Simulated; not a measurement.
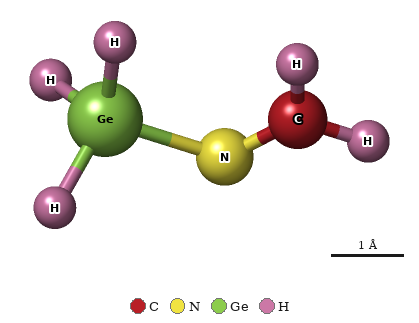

*The input geometry (ball-and-stick view, seen at a tilt). Sticks mark near contacts.*

## Molecular dynamics of CH₅GeN (part 1 of 3)

System: CH₅GeN.
Method: RKS PBE-d4/6-31G*.

The geometry comes from this level: PBE0-D4/def2-TZVP. Figures and captions count atoms from 1; the log counts them from 0 in places.

## Log
```
Functional definition: PBE
  name "PBE"
  cite "Perdew, Burke & Ernzerhof, Phys. Rev. Lett. 77, 3865 (1996) doi:10.1103/PhysRevLett.77.3865"
  parent pbe
  parameter kappa = 0.804
  parameter beta = 0.06672455060314922
  exchange = pbe_x(kappa = kappa, mu = beta*pi^2/3)
  correlation = pbe_c(beta = beta)
930 factors; their error is unknown
mean field evaluation 1: about -59099.8544 eV, gradient 5.4e1 eV
mean field evaluation 2: about -59070.7417 eV, gradient 1.2e2 eV
mean field evaluation 4: about -59105.5819 eV, gradient 1.4e1 eV
mean field evaluation 8: about -59105.9861 eV, gradient 2.5e-1 eV
mean field evaluation 16: about -59105.9862 eV, gradient 1.9e-5 eV
mean field -59105.98624169 eV, -2172.1049309058 hartree, gradient 1.9e-5 eV, S^2 0.000000; 0 other end points of the search recorded, 0 dependent functions left out
the calculation of the forces begins
reference -59105.98627684 eV, -2172.1049321976 hartree; 25, 25 occupied and 50, 50 virtual orbitals, 930 factors
md step     0: t =     0.00 fs  T =  1500.0 K  F+E_penalty+E_count = -59106.11554603 eV  E_kin = 1.163340 eV  conserved = -59104.95220604 eV  (25 SCF iters)
these checks for a lower state are left out or cut short: starts, cluster_reference, orbital_swaps, neighbouring_geometries, increment
930 factors; their error is unknown
mean field -59105.96860468 eV, -2172.1042827575 hartree, gradient 5.2e-6 eV, S^2 0.000000; 0 other end points of the search recorded, 0 dependent functions left out
the calculation of the forces begins
reference -59105.96863992 eV, -2172.1042840525 hartree; 25, 25 occupied and 50, 50 virtual orbitals, 930 factors
md step     1: t =     0.50 fs  T =  1477.2 K  F+E_penalty+E_count = -59106.09784582 eV  E_kin = 1.145619 eV  conserved = -59104.95222714 eV  (30 SCF iters, 3 dispersion substeps)
[... from here on the SCF iterations and repeated set-up lines of each step are left out, up to the last step ...]
md step     2: t =     1.00 fs  T =  1414.2 K  F+E_penalty+E_count = -59106.04873832 eV  E_kin = 1.096815 eV  conserved = -59104.95192449 eV  (30 SCF iters, 3 dispersion substeps)
md step     3: t =     1.50 fs  T =  1318.1 K  F+E_penalty+E_count = -59105.97357830 eV  E_kin = 1.022265 eV  conserved = -59104.95131886 eV  (30 SCF iters, 3 dispersion substeps)
md step     4: t =     2.00 fs  T =  1201.4 K  F+E_penalty+E_count = -59105.88227441 eV  E_kin = 0.931760 eV  conserved = -59104.95053020 eV  (30 SCF iters, 3 dispersion substeps)
md step     5: t =     2.50 fs  T =  1080.1 K  F+E_penalty+E_count = -59105.78742331 eV  E_kin = 0.837713 eV  conserved = -59104.94974380 eV  (30 SCF iters, 3 dispersion substeps)
md step     6: t =     3.00 fs  T =   970.1 K  F+E_penalty+E_count = -59105.70146579 eV  E_kin = 0.752375 eV  conserved = -59104.94915045 eV  (30 SCF iters, 3 dispersion substeps)
md step     7: t =     3.50 fs  T =   883.3 K  F+E_penalty+E_count = -59105.63379439 eV  E_kin = 0.685017 eV  conserved = -59104.94887476 eV  (30 SCF iters, 3 dispersion substeps)
md step     8: t =     4.00 fs  T =   825.3 K  F+E_penalty+E_count = -59105.58885616 eV  E_kin = 0.640068 eV  conserved = -59104.94893296 eV  (30 SCF iters, 3 dispersion substeps)
md step     9: t =     4.50 fs  T =   795.3 K  F+E_penalty+E_count = -59105.56587255 eV  E_kin = 0.616835 eV  conserved = -59104.94924116 eV  (30 SCF iters, 3 dispersion substeps)
md step    10: t =     5.00 fs  T =   787.4 K  F+E_penalty+E_count = -59105.56005894 eV  E_kin = 0.610667 eV  conserved = -59104.94966848 eV  (30 SCF iters, 3 dispersion substeps)
md step    11: t =     5.50 fs  T =   792.8 K  F+E_penalty+E_count = -59105.56460291 eV  E_kin = 0.614873 eV  conserved = -59104.95009302 eV  (30 SCF iters, 3 dispersion substeps)
md step    12: t =     6.00 fs  T =   802.8 K  F+E_penalty+E_count = -59105.57256108 eV  E_kin = 0.622592 eV  conserved = -59104.95043472 eV  (30 SCF iters, 3 dispersion substeps)
md step    13: t =     6.50 fs  T =   809.9 K  F+E_penalty+E_count = -59105.57817410 eV  E_kin = 0.628101 eV  conserved = -59104.95065621 eV  (30 SCF iters, 3 dispersion substeps)
md step    14: t =     7.00 fs  T =   809.1 K  F+E_penalty+E_count = -59105.57756679 eV  E_kin = 0.627541 eV  conserved = -59104.95074169 eV  (30 SCF iters, 3 dispersion substeps)
md step    15: t =     7.50 fs  T =   798.5 K  F+E_penalty+E_count = -59105.56908043 eV  E_kin = 0.619261 eV  conserved = -59104.95068187 eV  (30 SCF iters, 3 dispersion substeps)
md step    16: t =     8.00 fs  T =   778.8 K  F+E_penalty+E_count = -59105.55343827 eV  E_kin = 0.603981 eV  conserved = -59104.95047747 eV  (28 SCF iters, 3 dispersion substeps)
md step    17: t =     8.50 fs  T =   754.0 K  F+E_penalty+E_count = -59105.53370207 eV  E_kin = 0.584734 eV  conserved = -59104.95015598 eV  (31 SCF iters, 3 dispersion substeps)
md step    18: t =     9.00 fs  T =   730.2 K  F+E_penalty+E_count = -59105.51476475 eV  E_kin = 0.566337 eV  conserved = -59104.94979325 eV  (31 SCF iters, 3 dispersion substeps)
md step    19: t =     9.50 fs  T =   714.6 K  F+E_penalty+E_count = -59105.50213025 eV  E_kin = 0.554178 eV  conserved = -59104.94950410 eV  (31 SCF iters, 3 dispersion substeps)
md step    20: t =    10.00 fs  T =   712.4 K  F+E_penalty+E_count = -59105.50013823 eV  E_kin = 0.552490 eV  conserved = -59104.94939885 eV  (32 SCF iters, 3 dispersion substeps)
md step    21: t =    10.50 fs  T =   725.6 K  F+E_penalty+E_count = -59105.51032015 eV  E_kin = 0.562767 eV  conserved = -59104.94951965 eV  (32 SCF iters, 3 dispersion substeps)
md step    22: t =    11.00 fs  T =   752.0 K  F+E_penalty+E_count = -59105.53079176 eV  E_kin = 0.583183 eV  conserved = -59104.94981134 eV  (31 SCF iters, 3 dispersion substeps)
md step    23: t =    11.50 fs  T =   785.8 K  F+E_penalty+E_count = -59105.55709718 eV  E_kin = 0.609409 eV  conserved = -59104.95015075 eV  (30 SCF iters, 3 dispersion substeps)
md step    24: t =    12.00 fs  T =   820.6 K  F+E_penalty+E_count = -59105.58405308 eV  E_kin = 0.636387 eV  conserved = -59104.95041660 eV  (32 SCF iters, 3 dispersion substeps)
md step    25: t =    12.50 fs  T =   851.1 K  F+E_penalty+E_count = -59105.60757960 eV  E_kin = 0.660097 eV  conserved = -59104.95054621 eV  (32 SCF iters, 3 dispersion substeps)
md step    26: t =    13.00 fs  T =   874.9 K  F+E_penalty+E_count = -59105.62567678 eV  E_kin = 0.678532 eV  conserved = -59104.95054751 eV  (32 SCF iters, 3 dispersion substeps)
md step    27: t =    13.50 fs  T =   891.8 K  F+E_penalty+E_count = -59105.63833834 eV  E_kin = 0.691627 eV  conserved = -59104.95047533 eV  (31 SCF iters, 3 dispersion substeps)
md step    28: t =    14.00 fs  T =   903.2 K  F+E_penalty+E_count = -59105.64674280 eV  E_kin = 0.700492 eV  conserved = -59104.95039614 eV  (30 SCF iters, 3 dispersion substeps)
md step    29: t =    14.50 fs  T =   910.9 K  F+E_penalty+E_count = -59105.65225177 eV  E_kin = 0.706436 eV  conserved = -59104.95036075 eV  (30 SCF iters, 3 dispersion substeps)
md step    30: t =    15.00 fs  T =   915.7 K  F+E_penalty+E_count = -59105.65562980 eV  E_kin = 0.710201 eV  conserved = -59104.95039084 eV  (31 SCF iters, 3 dispersion substeps)
md step    31: t =    15.50 fs  T =   917.5 K  F+E_penalty+E_count = -59105.65668880 eV  E_kin = 0.711604 eV  conserved = -59104.95047847 eV  (30 SCF iters, 3 dispersion substeps)
md step    32: t =    16.00 fs  T =   915.0 K  F+E_penalty+E_count = -59105.65438212 eV  E_kin = 0.709629 eV  conserved = -59104.95059324 eV  (30 SCF iters, 3 dispersion substeps)
md step    33: t =    16.50 fs  T =   906.3 K  F+E_penalty+E_count = -59105.64726370 eV  E_kin = 0.702873 eV  conserved = -59104.95068872 eV  (31 SCF iters, 3 dispersion substeps)
md step    34: t =    17.00 fs  T =   890.0 K  F+E_penalty+E_count = -59105.63417645 eV  E_kin = 0.690223 eV  conserved = -59104.95071674 eV  (31 SCF iters, 3 dispersion substeps)
md step    35: t =    17.50 fs  T =   865.9 K  F+E_penalty+E_count = -59105.61496951 eV  E_kin = 0.671561 eV  conserved = -59104.95064166 eV  (27 SCF iters, 3 dispersion substeps)
md step    36: t =    18.00 fs  T =   835.9 K  F+E_penalty+E_count = -59105.59101704 eV  E_kin = 0.648263 eV  conserved = -59104.95045646 eV  (31 SCF iters, 3 dispersion substeps)
md step    37: t =    18.50 fs  T =   803.7 K  F+E_penalty+E_count = -59105.56530683 eV  E_kin = 0.623283 eV  conserved = -59104.95019215 eV  (31 SCF iters, 3 dispersion substeps)
md step    38: t =    19.00 fs  T =   774.5 K  F+E_penalty+E_count = -59105.54197012 eV  E_kin = 0.600691 eV  conserved = -59104.94991142 eV  (30 SCF iters, 3 dispersion substeps)
md step    39: t =    19.50 fs  T =   754.0 K  F+E_penalty+E_count = -59105.52534420 eV  E_kin = 0.584753 eV  conserved = -59104.94968737 eV  (30 SCF iters, 3 dispersion substeps)
md step    40: t =    20.00 fs  T =   746.4 K  F+E_penalty+E_count = -59105.51887582 eV  E_kin = 0.578863 eV  conserved = -59104.94957896 eV  (30 SCF iters, 3 dispersion substeps)
md step    41: t =    20.50 fs  T =   753.8 K  F+E_penalty+E_count = -59105.52421978 eV  E_kin = 0.584653 eV  conserved = -59104.94961818 eV  (31 SCF iters, 3 dispersion substeps)
md step    42: t =    21.00 fs  T =   775.5 K  F+E_penalty+E_count = -59105.54072336 eV  E_kin = 0.601474 eV  conserved = -59104.94981083 eV  (30 SCF iters, 3 dispersion substeps)
md step    43: t =    21.50 fs  T =   807.5 K  F+E_penalty+E_count = -59105.56530386 eV  E_kin = 0.626270 eV  conserved = -59104.95013825 eV  (30 SCF iters, 3 dispersion substeps)
md step    44: t =    22.00 fs  T =   843.1 K  F+E_penalty+E_count = -59105.59273123 eV  E_kin = 0.653871 eV  conserved = -59104.95054682 eV  (30 SCF iters, 3 dispersion substeps)
md step    45: t =    22.50 fs  T =   874.0 K  F+E_penalty+E_count = -59105.61645097 eV  E_kin = 0.677813 eV  conserved = -59104.95094524 eV  (31 SCF iters, 3 dispersion substeps)
md step    46: t =    23.00 fs  T =   891.9 K  F+E_penalty+E_count = -59105.62998158 eV  E_kin = 0.691714 eV  conserved = -59104.95122699 eV  (31 SCF iters, 3 dispersion substeps)
md step    47: t =    23.50 fs  T =   890.8 K  F+E_penalty+E_count = -59105.62856062 eV  E_kin = 0.690884 eV  conserved = -59104.95131045 eV  (31 SCF iters, 3 dispersion substeps)
md step    48: t =    24.00 fs  T =   868.5 K  F+E_penalty+E_count = -59105.61043457 eV  E_kin = 0.673577 eV  conserved = -59104.95117148 eV  (31 SCF iters, 3 dispersion substeps)
md step    49: t =    24.50 fs  T =   827.1 K  F+E_penalty+E_count = -59105.57730091 eV  E_kin = 0.641438 eV  conserved = -59104.95084683 eV  (31 SCF iters, 3 dispersion substeps)
these checks for a lower state are left out or cut short: starts, cluster_reference, orbital_swaps, neighbouring_geometries, increment
930 factors; their error is unknown
mean field -59105.40906700 eV, -2172.0837201271 hartree, gradient 7.4e-6 eV, S^2 0.000000; 0 other end points of the search recorded, 0 dependent functions left out
the calculation of the forces begins
reference -59105.40910267 eV, -2172.0837214381 hartree; 25, 25 occupied and 50, 50 virtual orbitals, 930 factors
930 factors; their error is unknown
mean field evaluation 416: about -59105.4469 eV, gradient 1.5e-1 eV
mean field -59105.40906700 eV, -2172.0837201271 hartree, gradient 1.9e-5 eV, S^2 0.000000; 1 other end points of the search recorded, 0 dependent functions left out
the calculation of the forces begins
reference -59105.40910267 eV, -2172.0837214381 hartree; 25, 25 occupied and 50, 50 virtual orbitals, 930 factors
md step    50: t =    25.00 fs  T =   772.4 K  F+E_penalty+E_count = -59105.53382740 eV  E_kin = 0.599047 eV  conserved = -59104.95041010 eV  (27 SCF iters, 3 dispersion substeps)
```

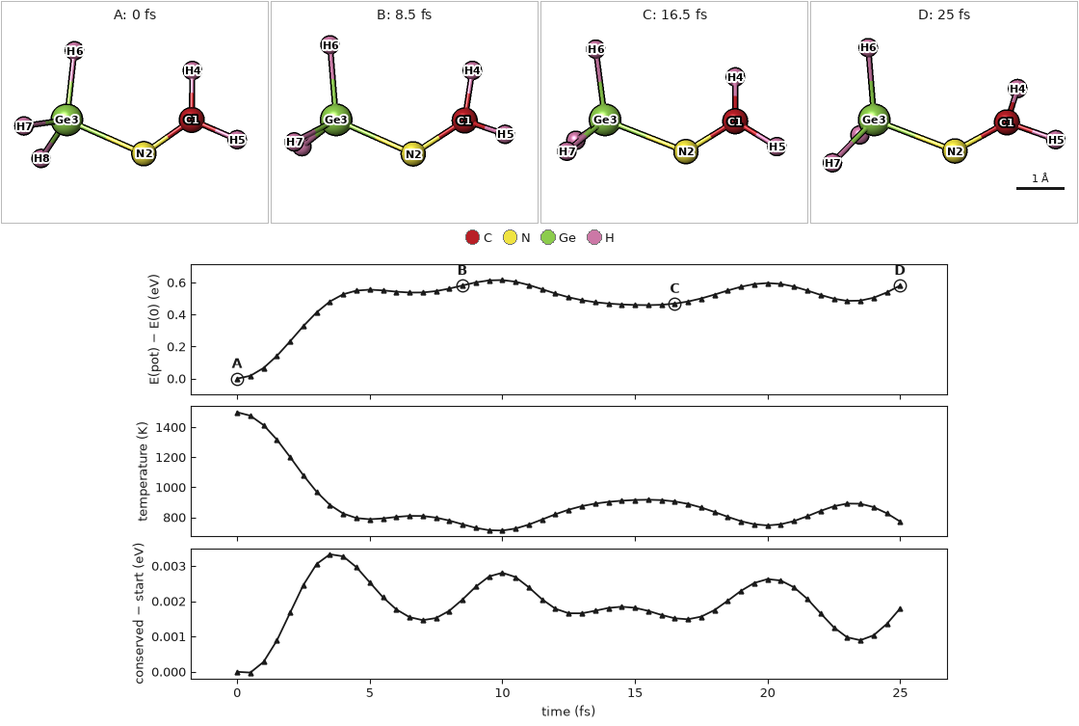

*Frames of the molecular dynamics (ball-and-stick, seen at a tilt) above the curves, on which the letters mark them.*

The trajectory kept here has 51 frames over 25 fs. The temperature starts at 1500 K, ranges from 712 to 1500 K and averages 849 K over the second half. The potential energy ends 0.582 eV above its first value. The conserved quantity stays within 0.0034 eV. After an unweighted best fit of the last frame on the first, the root-mean-square displacement is 0.45 Å, and H4 has moved furthest (0.93 Å).

```
Total energy: -59105.53386307 eV, -2172.0883062981 hartree
Atom 0 at    -0.565733     1.132121    -1.064822 Å, force    -2.292022    -1.365062    -0.576952 eV/Å
Atom 1 at     0.308008     0.198740    -0.915312 Å, force    -0.023013     1.050381     0.089182 eV/Å
Atom 2 at     0.445620    -0.930413     0.663676 Å, force    -0.209631    -0.132039    -0.642126 eV/Å
Atom 3 at    -1.590495     1.173774    -0.577472 Å, force     0.805570     0.086744     0.917232 eV/Å
Atom 4 at    -0.767568     1.757041    -1.988102 Å, force     1.545946    -0.262790     0.176562 eV/Å
Atom 5 at     0.317380    -0.043590     1.977256 Å, force     0.031126    -0.352497    -0.346764 eV/Å
Atom 6 at     1.922758    -1.454460     0.405026 Å, force    -0.558613     0.061278     0.373526 eV/Å
Atom 7 at    -0.621919    -2.184268     0.651627 Å, force     0.700638     0.913984     0.009341 eV/Å
Dipole moment:    -0.252079     0.045773     0.178767 e Å
```

## Trajectory as extended XYZ (Å, eV, eV/Å), 51 frames, from step=0 to step=50
```
8
Properties=species:S:1:pos:R:3:forces:R:3 step=0 time_fs=0.0 energy=-59106.11555 temperature=1500.0
C    -0.4826    1.0937   -0.9461   -0.5172   0.7367   0.1246
N     0.2116    0.0448   -0.9481    0.7749  -0.9918  -0.4795
Ge    0.4413   -0.9007    0.6402   -0.0184  -0.0281   0.1486
H    -0.9847    1.5200   -0.0618   -0.2150   0.2204   0.2771
H    -0.6207    1.6539   -1.8789   -0.0614   0.2082  -0.3079
H    -0.3104   -0.1961    1.7932   -0.1354   0.1145   0.2402
H     1.9473   -0.9573    0.9284    0.2540  -0.0190   0.0401
H    -0.1097   -2.3154    0.4173   -0.0816  -0.2408  -0.0433
8
Properties=species:S:1:pos:R:3:forces:R:3 step=1 time_fs=0.5 energy=-59106.09785 temperature=1477.2
C    -0.4889    1.0902   -0.9492   -0.4440   1.1244   0.0704
N     0.2172    0.0471   -0.9470    0.5378  -0.8134  -0.4780
Ge    0.4408   -0.9016    0.6404    0.0980   0.3006   0.1144
H    -0.9927    1.5484   -0.0725   -0.1264  -0.0547   0.2023
H    -0.6096    1.6861   -1.8732   -0.0052  -0.0907  -0.1843
H    -0.2816   -0.1995    1.7996   -0.2294   0.2011   0.3449
H     1.9390   -0.9626    0.9150    0.4337  -0.0207   0.0629
H    -0.1006   -2.2958    0.4385   -0.2645  -0.6467  -0.1326
8
Properties=species:S:1:pos:R:3:forces:R:3 step=2 time_fs=1.0 energy=-59106.04874 temperature=1414.2
C    -0.4952    1.0869   -0.9522   -0.3516   1.5196   0.0153
N     0.2228    0.0493   -0.9460    0.2859  -0.6121  -0.4771
Ge    0.4403   -0.9024    0.6406    0.2195   0.6482   0.0894
H    -1.0010    1.5767   -0.0826   -0.0351  -0.3408   0.1178
H    -0.5985    1.7180   -1.8679    0.0424  -0.4069  -0.0503
H    -0.2533   -0.2024    1.8069   -0.3102   0.2809   0.4378
H     1.9318   -0.9679    0.9018    0.6017  -0.0235   0.0809
H    -0.0921   -2.2778    0.4594   -0.4526  -1.0655  -0.2140
8
Properties=species:S:1:pos:R:3:forces:R:3 step=3 time_fs=1.5 energy=-59105.97358 temperature=1318.1
C    -0.5017    1.0839   -0.9553   -0.2308   1.8955  -0.0320
N     0.2285    0.0513   -0.9451    0.0235  -0.3942  -0.4769
Ge    0.4398   -0.9032    0.6407    0.3402   0.9898   0.0762
H    -1.0093    1.6042   -0.0925    0.0496  -0.6253   0.0374
H    -0.5874    1.7490   -1.8627    0.0778  -0.7207   0.0725
H    -0.2257   -0.2047    1.8152   -0.3745   0.3490   0.5120
H     1.9259   -0.9733    0.8888    0.7478  -0.0273   0.0930
H    -0.0847   -2.2623    0.4798   -0.6335  -1.4668  -0.2822
8
Properties=species:S:1:pos:R:3:forces:R:3 step=4 time_fs=2.0 energy=-59105.88227 temperature=1201.4
C    -0.5081    1.0813   -0.9584   -0.0769   2.2279  -0.0665
N     0.2341    0.0533   -0.9442   -0.2450  -0.1661  -0.4774
Ge    0.4394   -0.9040    0.6409    0.4521   1.2931   0.0770
H    -1.0176    1.6302   -0.1023    0.1205  -0.8960  -0.0280
H    -0.5760    1.7783   -1.8573    0.0996  -1.0147   0.1687
H    -0.1991   -0.2061    1.8247   -0.4198   0.4009   0.5609
H     1.9219   -0.9787    0.8760    0.8618  -0.0322   0.0983
H    -0.0788   -2.2504    0.4994   -0.7922  -1.8128  -0.3329
```

Run time: the run behind this (8 atoms in its input) took 57 s on 2 threads of Intel Xeon Platinum 8175M. Launch command: `dft run in.yaml --threads 2 --pin off --events-out ev --progress --plain --max-ram 4352MiB`. The host was shared with other jobs. The program was a development build.
